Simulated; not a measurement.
# Na₂Zn₂O₃: crystal structure

Na₂Zn₂O₃ (space group P4₃2₁2, No. 96); a = 6.161 Å and c = 9.379 Å. This is the relaxed structure, by PBEsol.

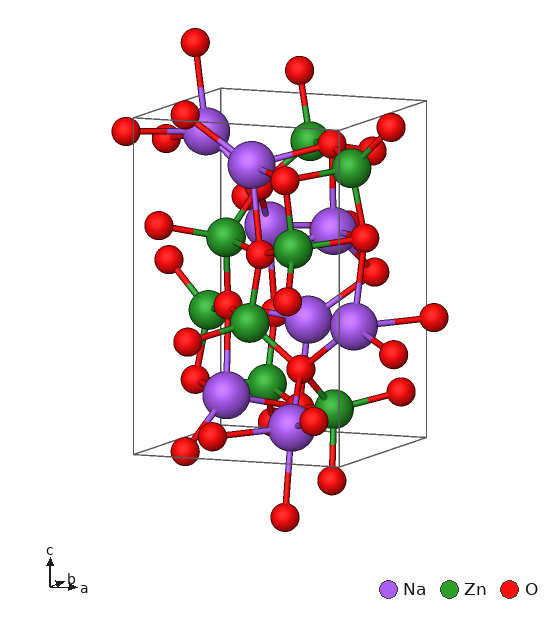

The frame is the conventional cell. Atoms beyond the cell are drawn where they complete the neighbours of those inside.

**How many O atoms surround each Na, and how far away?** Four O, three at 2.29–2.37 Å and one at 2.48 Å.

**How many O atoms surround each Zn, and how far away?** Four O, three at 1.91–1.98 Å and one at 2.07 Å.

Whether Na₂Zn₂O₃ takes this structure at room conditions isn't tested here.

Run time: 1.7 min on 4 threads of Arm Neoverse V1, shared host (cell relaxation, PBEsol, Na2Zn2O3, 28 atoms, k-mesh 5×5×3, cutoff 420 eV).
